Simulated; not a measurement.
# Monolayer H-MoSe2, strain -1 %: surface electronic structure, part 2 of 2

Wanted: the bands by layer, the work function or ionisation potential, and valence spectra of monolayer H-MoSe2, strain -1 %.

DFT, PBEsol, plane-wave PAW, scalar-relativistic; PAW set soft_1.

So far, gap on the k-mesh (eV): step 2 (relaxation) 1.61.

### Step 3. Layer-resolved bands, DOS and potential (continued)

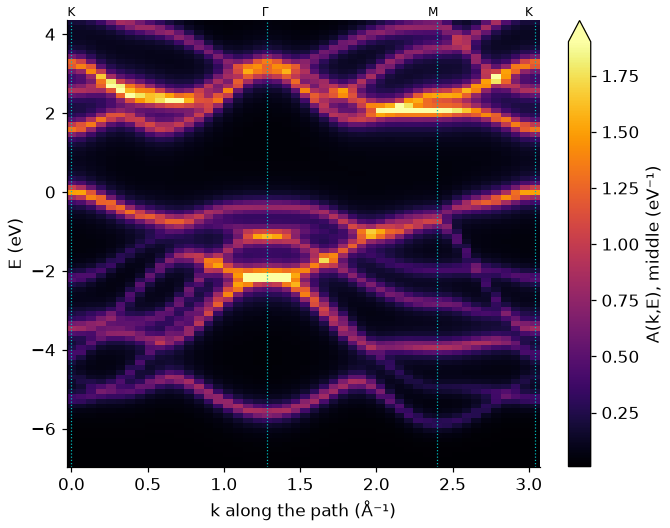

A(k,E), middle over k along the path and E. Zero: valence-band maximum.

Peaks of A(k,E) at the labelled points: for each region the eleven nearest the zero at most, each over 6 % of that point's highest, and the highest may be left out; weight and spread sum the levels within three half widths or 0.3 eV, so near peaks share levels. Peaks of the spectral function, the first 40 of 77 rows:

| point | weight on | E (eV) | A (1/eV) | weight near the peak | rms spread of levels (eV) |
| --- | --- | --- | --- | --- | --- |
| K | total | -5.22 | 2.334 | 1 | 0 |
| K | total | -4.68 | 2.475 | 1 | 0 |
| K | total | -4.12 | 2.456 | 1 | 0 |
| K | total | -3.42 | 2.579 | 2 | 0.192 |
| K | total | -3.06 | 2.548 | 2 | 0.192 |
| K | total | -2.18 | 2.257 | 1 | 0 |
| K | total | 0 | 2.18 | 1 | 0 |
| K | total | 1.62 | 2.219 | 1 | 0 |
| K | total | 2.58 | 2.299 | 1 | 0 |
| K | total | 3.24 | 2.272 | 1 | 0 |
| K | top | -5.22 | 0.578 | 0.242 | 0 |
| K | top | -4.68 | 0.769 | 0.318 | 0 |
| K | top | -4.12 | 0.698 | 0.284 | 0 |
| K | top | -3.42 | 0.648 | 0.621 | 0.185 |
| K | top | -3.06 | 0.932 | 0.621 | 0.185 |
| K | top | -2.18 | 0.587 | 0.258 | 0 |
| K | top | 0 | 0.203 | 0.09 | 0 |
| K | top | 1.62 | 0.106 | 0.041 | 0 |
| K | top | 2.58 | 0.514 | 0.234 | 0 |
| K | top | 3.24 | 0.263 | 0.11 | 0 |
| K | middle | -5.24 | 0.408 | 0.18 | 0 |
| K | middle | -4.68 | 0.213 | 0.068 | 0 |
| K | middle | -4.12 | 0.439 | 0.178 | 0 |
| K | middle | -3.44 | 0.851 | 0.416 | 0.107 |
| K | middle | -2.18 | 0.51 | 0.227 | 0 |
| K | middle | 0 | 1.524 | 0.707 | 0 |
| K | middle | 1.62 | 1.358 | 0.62 | 0 |
| K | middle | 2.58 | 0.9 | 0.374 | 0 |
| K | middle | 3.24 | 1.407 | 0.635 | 0 |
| Γ | total | -5.58 | 2.135 | 1 | 0 |
| Γ | total | -2.12 | 5.236 | 3 | 0.088 |
| Γ | total | -1.1 | 4.488 | 2 | 0 |
| Γ | total | -0.36 | 2.355 | 1 | 0 |
| Γ | total | 3.04 | 5.403 | 4 | 0.131 |
| Γ | total | 3.26 | 5.408 | 4 | 0.131 |
| Γ | top | -5.58 | 0.436 | 0.204 | 0 |
| Γ | top | -1.98 | 0.854 | 0.497 | 0.09 |
| Γ | top | -1.1 | 0.65 | 0.284 | 0 |
| Γ | top | -0.36 | 0.41 | 0.176 | 0 |
| Γ | top | 3.04 | 1.533 | 1.182 | 0.131 |

The DOS has structure finer than the step of the table below, so its rows give means over 2 eV, whole bins alone (the curve runs from -16.2 to 6.12 eV). Peaks (eV: height): total -12.5: 4.52, -3.8: 5.32, 1.9: 4.17, 2.4: 5.45; Se 4p -4.9: 2.64, -3.8: 3.23, -3.2: 2.75, -1.4: 2.53; Mo 4d -0.7: 1.86, 1.9: 2.75, 2.4: 3.38, 4.1: 1.70; Se 4s -12.5: 3.83; Mo 5s -14.1: 0.219, -13.8: 0.203, -3.8: 0.240, 5.8: 0.412.

* holds the states left over by the projection beside any projected weight of its own. Table of DOS by E, zero at the valence-band maximum; means over each step; values in states/eV/cell:

| E (eV) | total | Se 4p | Mo 4d | Se 4s | Mo 5s | Mo 5p* | Se 3d |
| --- | --- | --- | --- | --- | --- | --- | --- |
| -14 | 0.605 | 0.0202 | 0.0160 | 0.454 | 0.110 | 0.00488 | 2.9e-5 |
| -12 | 1.39 | 0.0326 | 0.148 | 1.17 | 0.0311 | 0.00981 | 1.2e-4 |
| -10 | 0 | 0 | 0 | 0 | 0 | 0 | 0 |
| -8 | 0 | 0 | 0 | 0 | 0 | 0 | 0 |
| -6 | 0.803 | 0.517 | 0.209 | 0.0189 | 0.0468 | 0.0116 | 2.6e-4 |
| -4 | 2.41 | 1.53 | 0.686 | 0.0960 | 0.0594 | 0.0405 | 7.9e-4 |
| -2 | 2.58 | 1.56 | 0.920 | 0.0468 | 0.0127 | 0.0435 | 9.2e-4 |
| 0 | 1.20 | 0.494 | 0.667 | 0.0104 | 0.00920 | 0.0232 | 4.0e-4 |
| 2 | 2.56 | 0.845 | 1.55 | 0.0485 | 0.0292 | 0.0825 | 0.00100 |
| 4 | 1.48 | 0.687 | 0.646 | 0.0517 | 0.00388 | 0.0888 | 5.8e-4 |

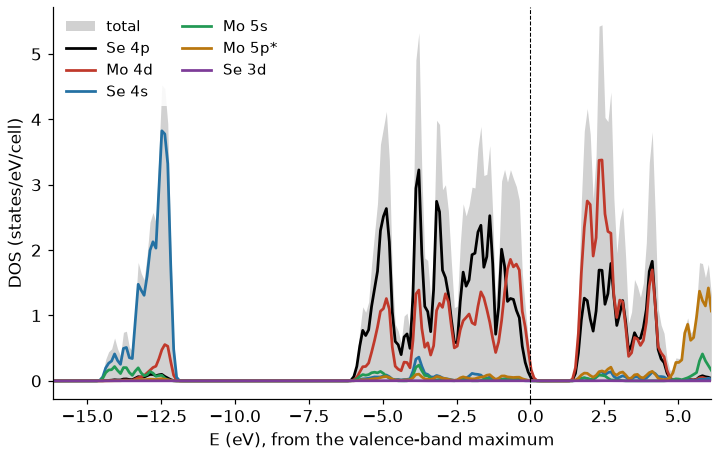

DOS against E.

This run's widths, added to any smearing of the DOS itself: Gaussian 0.6 eV, Lorentzian 0.1 eV plus 0.05 an eV of depth. Intensity against binding energy, zero at the valence-band maximum; values in % of the maximum within 13 eV:

| binding energy (eV) | 21.2 eV | 40.8 eV | 1486.7 eV | 5414.7 eV |
| --- | --- | --- | --- | --- |
| 0 | 34.2 | 36.6 | 29.4 | 10.8 |
| 2 | 88.2 | 75.9 | 92.1 | 44.6 |
| 4 | 63.3 | 51.5 | 72.8 | 39.9 |
| 6 | 14.1 | 10.9 | 16.6 | 9.23 |
| 8 | 1.04 | 1.05 | 2.09 | 1.71 |
| 10 | 0.427 | 0.997 | 3.43 | 3.73 |
| 12 | - | 12.4 | 52.1 | 60.6 |
| 14 | - | 3.71 | 23.7 | 28.8 |
| 16 | - | 0.503 | 2.44 | 2.86 |

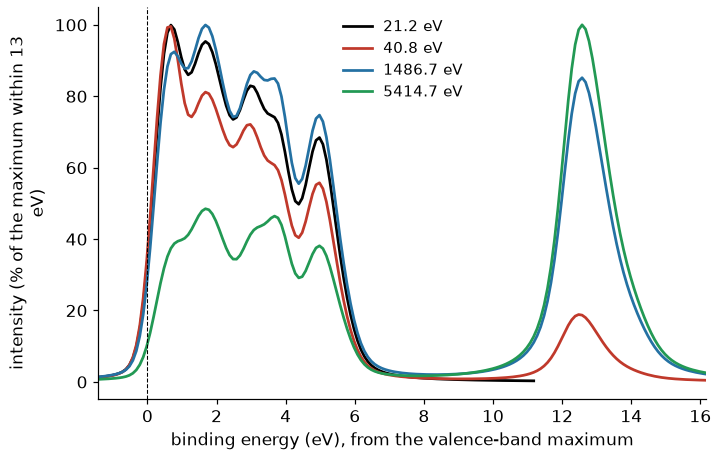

Intensity, plotted against binding energy.

Maxima picked by a test of local sharpness, so broad peaks and shoulders can be missing; peaks within 0.45 eV of a curve's cut are left out. Valence peaks, by row:

| photon energy (eV) | binding energy (eV) | height (% of the maximum within 13 eV) | main shell | its share (%) |
| --- | --- | --- | --- | --- |
| 21.2 | 4.953 | 68.56 | Mo 4d | 51.57 |
| 21.2 | 3.003 | 83.06 | Mo 4d | 57.46 |
| 21.2 | 1.703 | 95.37 | Mo 4d | 55.83 |
| 21.2 | 0.7032 | 100 | Mo 4d | 71.58 |
| 40.8 | 12.5 | 18.9 | Mo 4d | 64.38 |
| 40.8 | 4.953 | 55.89 | Mo 4d | 78.78 |
| 40.8 | 2.953 | 72.24 | Mo 4d | 82.97 |
| 40.8 | 1.703 | 81.22 | Mo 4d | 81.59 |
| 40.8 | 0.6532 | 100 | Mo 4d | 90.38 |
| 1487 | 12.55 | 85.23 | Se 4s | 89.28 |
| 1487 | 4.953 | 74.82 | Se 4p | 61.33 |
| 1487 | 3.653 | 85.08 | Se 4p | 58.43 |
| 1487 | 3.103 | 87.01 | Se 4p | 57.53 |
| 1487 | 1.703 | 100 | Se 4p | 58.21 |
| 1487 | 0.7532 | 92.58 | Mo 4d | 53.7 |
| 5415 | 12.6 | 100 | Se 4s | 96.52 |
| 5415 | 4.953 | 38.13 | Se 4p | 72.45 |
| 5415 | 3.703 | 46.47 | Se 4p | 64.21 |
| 5415 | 1.703 | 48.54 | Se 4p | 72.21 |

From the valence-band maximum. Planar mean, electrostatic potential against z:

| z (Å) | planar mean, electrostatic potential (eV) |
| --- | --- |
| 0 | 5.35 |
| 1 | 5.35 |
| 2 | 5.35 |
| 3 | 5.35 |
| 4 | 5.35 |
| 5 | 5.31 |
| 6 | 4.63 |
| 7 | -3.09 |
| 8 | -5.00 |
| 9 | -16.2 |
| 10 | -5.57 |
| 11 | -3.16 |
| 12 | 3.92 |
| 13 | 5.28 |
| 14 | 5.35 |
| 15 | 5.35 |
| 16 | 5.35 |
| 17 | 5.35 |
| 18 | 5.35 |

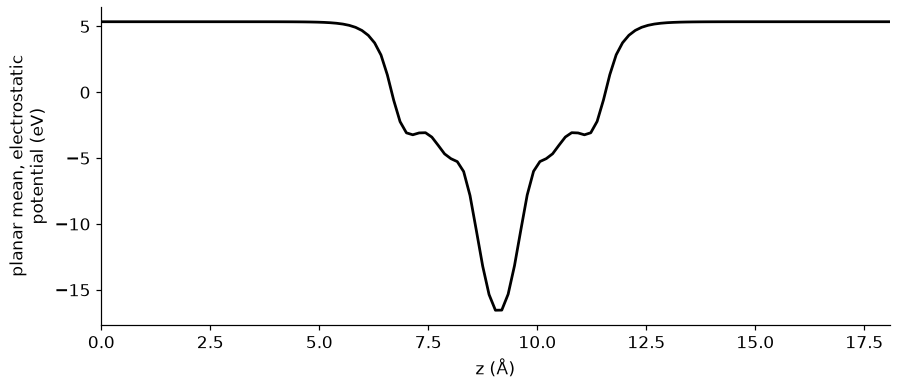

Planar mean, electrostatic potential, plotted against z.

The intensity has structure finer than the step of the table below, so its rows give means over 2 eV, whole bins alone (the curve runs from -16.2 to 1.42 eV). Peaks (eV: height): Se K-beta valence -2.5: 100.0; Se K-beta valence, E along x -2.9: 93.7; Se K-beta valence, E along y -2.9: 93.7; Se K-beta valence, E along z -2.0: 117; Se L3-N1 -12.7: 99.9.

Shapes are the site's partial DOS without matrix elements, which overweights lines from ligand s bands. Intensity against emission energy less the core level's binding energy, zero at the valence-band maximum; means over each step; values in % of the unpolarised maximum:

| emission energy less the core level's binding energy (eV) | Se K-beta valence | Se K-beta valence, E along x | Se K-beta valence, E along y | Se K-beta valence, E along z | Se L3-N1 | Mo L-beta2 |
| --- | --- | --- | --- | --- | --- | --- |
| -14 | 3.87 | 4.01 | 4.01 | 3.59 | 49.6 | 6.88 |
| -12 | 5.33 | 5.47 | 5.47 | 5.05 | 70.1 | 11.0 |
| -10 | 7.32 | 7.44 | 7.44 | 7.08 | 12.7 | 6.62 |
| -8 | 15.6 | 16.2 | 16.2 | 14.4 | 4.32 | 10.1 |
| -6 | 48.2 | 50.8 | 50.8 | 43.1 | 4.16 | 33.7 |
| -4 | 90.3 | 87.1 | 87.1 | 96.9 | 7.95 | 73.3 |
| -2 | 96.4 | 88.5 | 88.5 | 112 | 5.54 | 96.8 |
| 0 | 51.5 | 47.3 | 47.3 | 59.9 | 2.07 | 65.7 |

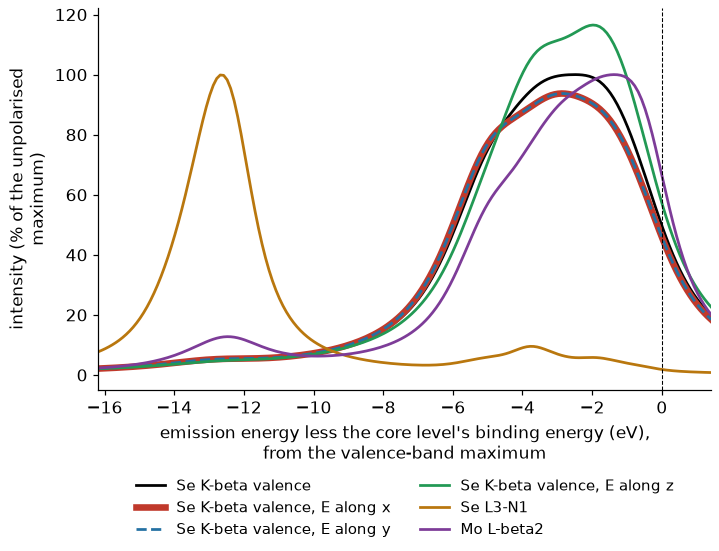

Intensity against emission energy less the core level's binding energy.

Sums over each group's atoms; left-over states aren't shared out by site. Site centres, by row:

| group | element | shell | occupied states | centre of occupied part (eV) | centre up to the window's top (eV) |
| --- | --- | --- | --- | --- | --- |
| layer 1 | Se | 4s | 1.798 | -11.87 | -10.98 |
| layer 1 | Se | 4p | 4.149 | -3.081 | -1.419 |
| layer 1 | Se | 3d | 0.002531 | -3.372 | -0.9195 |
| layer 2 | Mo | 5s | 0.5376 | -9 | -4.524 |
| layer 2 | Mo | 4d | 5.292 | -3.064 | -0.4217 |
| layer 3 | Se | 4s | 1.798 | -11.87 | -10.98 |
| layer 3 | Se | 4p | 4.149 | -3.081 | -1.419 |
| layer 3 | Se | 3d | 0.002531 | -3.372 | -0.9195 |

Shapes are the site's partial DOS without matrix elements, which overweights lines from ligand s bands. Emission peaks, by row:

| line | energy (eV) | height (%) |
| --- | --- | --- |
| Se K-beta valence | -2.503 | 100 |
| Se K-beta valence, E along x | -2.853 | 93.71 |
| Se K-beta valence, E along y | -2.853 | 93.71 |
| Se K-beta valence, E along z | -1.953 | 116.5 |
| Se L3-N1 | -12.65 | 100 |
| Se L3-N1 | -3.753 | 9.532 |
| Mo L-beta2 | -12.45 | 12.75 |
| Mo L-beta2 | -1.353 | 100 |

The broadened DOS, unweighted empty DOS has structure finer than the step of the table below, so its rows give means over 0.5 eV, whole bins alone (the curve runs from -0.928 to 5.57 eV). Peaks (eV: height): 2.37: 4.16, 4.07: 2.21.

Broadened DOS, unweighted empty DOS against E, zero at the valence-band maximum; means over each step:

| E (eV) | broadened DOS, unweighted empty DOS (states/eV/cell) |
| --- | --- |
| 0.5 | 3.2e-4 |
| 1.0 | 0.0668 |
| 1.5 | 1.18 |
| 2.0 | 3.38 |
| 2.5 | 3.96 |
| 3.0 | 2.57 |
| 3.5 | 1.66 |
| 4.0 | 2.06 |
| 4.5 | 1.09 |
| 5.0 | 0.515 |

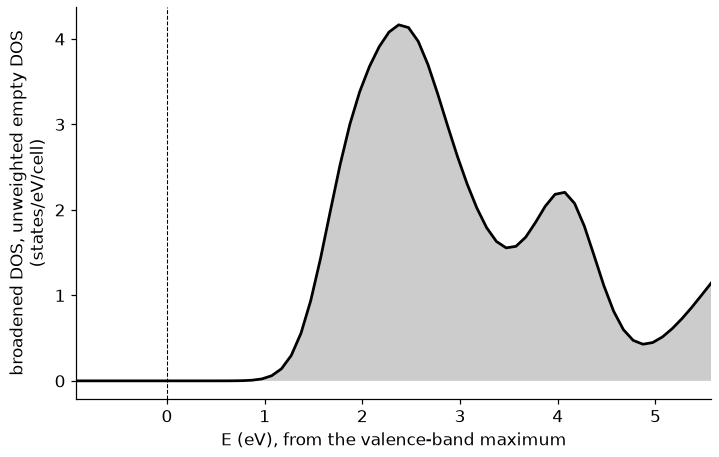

Broadened DOS, unweighted empty DOS against E.

Recipe: projected DOS times atomic cross section and asymmetry factor (linear light, 54.7° from the polarisation), occupied states only, Fermi edge at 300 K, a Lorentzian width of 0.1 eV growing by 0.05 eV per eV of binding energy, and a resolution of 0.6 eV. Each atom is damped by exp[−depth/(λ cos θ)], θ = 60° from the normal, λ from the universal curve. Curves are cut 10 eV under the photon energy, above any shell that the free atom's threshold puts out of reach, or at the lower edge of the window: 11.2 eV at 21.2 eV, 16.2 eV at 40.8 eV, 16.2 eV at 1486.7 eV and 16.2 eV at 5414.7 eV. A star in tables and legends marks shells that hold the states left over by the projection (0.9 % of the filled ones), a stand-in for orbitals that the files don't project on. Matrix elements of the solid and inelastic losses aren't modelled, nor non-dipole terms, which matter above 3 keV.

Share of each shell in the spectrum's area (%), by photon energy:

| shell | 21.2 eV | 40.8 eV | 1486.7 eV | 5414.7 eV |
| --- | --- | --- | --- | --- |
| Se 4s | 0.0 | 3.4 | 27.3 | 51.3 |
| Se 4p | 41.4 | 15.3 | 40.6 | 36.2 |
| Mo 5s | 0.0 | 0.1 | 0.8 | 1.7 |
| Mo 4d | 58.5 | 81.2 | 31.0 | 10.6 |

Cross sections used, in Mb an electron:

| shell | 21.2 eV | 40.8 eV | 1486.7 eV | 5414.7 eV |
| --- | --- | --- | --- | --- |
| Se 4s | - | 0.075 | 0.0011 | 8.1e-5 |
| Se 4p | 2.0 | 0.14 | 6.9e-4 | 2.4e-5 |
| Mo 5s | 0.022 | 0.027 | 2.2e-4 | 1.8e-5 |
| Mo 4d | 5.0 | 1.6 | 8.4e-4 | 1.1e-5 |

Regions along c: top from 10.4 to 14.8 Å, middle from 8.5 to 9.7 Å.

States with weight above 0.08 nearest the zero at K of the zone, within the window kept, -5.9 to 4.2 eV (levels that the program groups as degenerate share a row):

| E (eV) | weight, total | weight, top | weight, middle |
| --- | --- | --- | --- |
| -5.24 | 1.00 | 0.24 | 0.18 |
| -4.68 | 1.00 | 0.32 | 0.07 |
| -4.13 | 1.00 | 0.28 | 0.18 |
| -3.44 | 1.00 | 0.23 | 0.38 |
| -3.05 | 1.00 | 0.39 | 0.04 |
| -2.18 | 1.00 | 0.26 | 0.23 |
| 0.00 | 1.00 | 0.09 | 0.71 |
| 1.61 | 1.00 | 0.04 | 0.62 |
| 2.57 | 1.00 | 0.23 | 0.37 |
| 3.25 | 1.00 | 0.11 | 0.64 |

States with weight above 0.08 nearest the zero at Γ of the zone, within the window kept, -5.9 to 4.2 eV (levels that the program groups as degenerate share a row):

| E (eV) | weight, total | weight, top | weight, middle |
| --- | --- | --- | --- |
| -5.59 | 1.00 | 0.20 | 0.41 |
| -2.15 | 2.00 | 0.18 | 1.21 |
| -1.96 | 1.00 | 0.32 | 0.08 |
| -1.11 | 2.00 | 0.28 | 0.72 |
| -0.37 | 1.00 | 0.18 | 0.33 |
| 3.02 | 2.00 | 0.55 | 0.45 |
| 3.28 | 2.00 | 0.63 | 0.54 |

States with weight above 0.08 nearest the zero at M of the zone, within the window kept, -5.9 to 4.2 eV (levels that the program groups as degenerate share a row):

| E (eV) | weight, total | weight, top | weight, middle |
| --- | --- | --- | --- |
| -4.96 | 1.00 | 0.34 | 0.09 |
| -3.93 | 1.00 | 0.20 | 0.42 |
| -2.81 | 1.00 | 0.19 | 0.27 |
| -1.97 | 1.00 | 0.29 | 0.17 |
| -0.75 | 1.00 | 0.15 | 0.43 |
| -0.57 | 1.00 | 0.32 | 0.12 |
| 2.05 | 1.00 | 0.04 | 0.83 |
| 2.44 | 1.00 | 0.09 | 0.60 |
| 3.64 | 1.00 | 0.19 | 0.32 |
| 4.21 | 1.00 | 0.26 | 0.34 |

The largest force component on a free atom is 0.061 eV/Å. The relaxation held a dispersion term that this run leaves out, so the two needn't agree; the term doesn't enter the levels.

### Step 4. Summary of results

```yaml
ionisation_potential: 5.35 eV
electron_affinity_kohn_sham: 3.74 eV
```

The valence top of monolayer H-MoSe2, strain -1 % lies 5.35 eV below the vacuum and the lowest empty level 3.74 eV. The gap on the path is direct at K. At 21.2 eV the valence spectrum has its highest listed peaks within 10.8 eV at 0.7 eV (Mo 4d), 1.7 eV (Mo 4d), 3.0 eV (Mo 4d) and 5.0 eV (Mo 4d). At 1486.7 eV the valence spectrum has its highest listed peaks within 13 eV at 0.8 eV (Mo 4d), 1.7 eV (Se 4p), 3.1 eV (Se 4p), 3.7 eV (Se 4p) and 12.6 eV (Se 4s). The shell named is the one with most of the intensity, cross sections included, not always the one with most states there. In the main run, from 1486.7 eV towards hard X-rays the Se 4s share grows by 24 points, as its cross section falls more slowly with photon energy than those of the shells it gains on. The strain counts from the parent's lattice, not from this functional's own. The affinity uses the Kohn–Sham gap, which is too small, so the true affinity is lower and the true ionisation potential usually higher.

Measured cost of the runs behind these results (MoSe2, 3 atoms, cutoff 420 eV), all on 4 threads of Arm Neoverse V1, shared host:

| run | level | k-mesh | wall time |
| --- | --- | --- | --- |
| relaxation of atoms | PBEsol+D3(BJ) | 6×6×1 | 3.5 s |
| SCF, states at listed k-points and DOS | PBEsol | 12×12×1 | 8.4 s |

[Logs are printed without paths, hosts, clocks, repeated set-up lines and the standing remarks that a program may print on its own settings, such as how far it seeks lower states.]

[Hosts, paths, dates, database ids (printed as entryN), source tags and the programs' standing remarks are cut or masked in the printed files.]

[Maps of the electrostatic potential energy from the program leave out the sawtooth potential of an applied field or a dipole correction, so their vacuum need not be flat; work functions include it.]
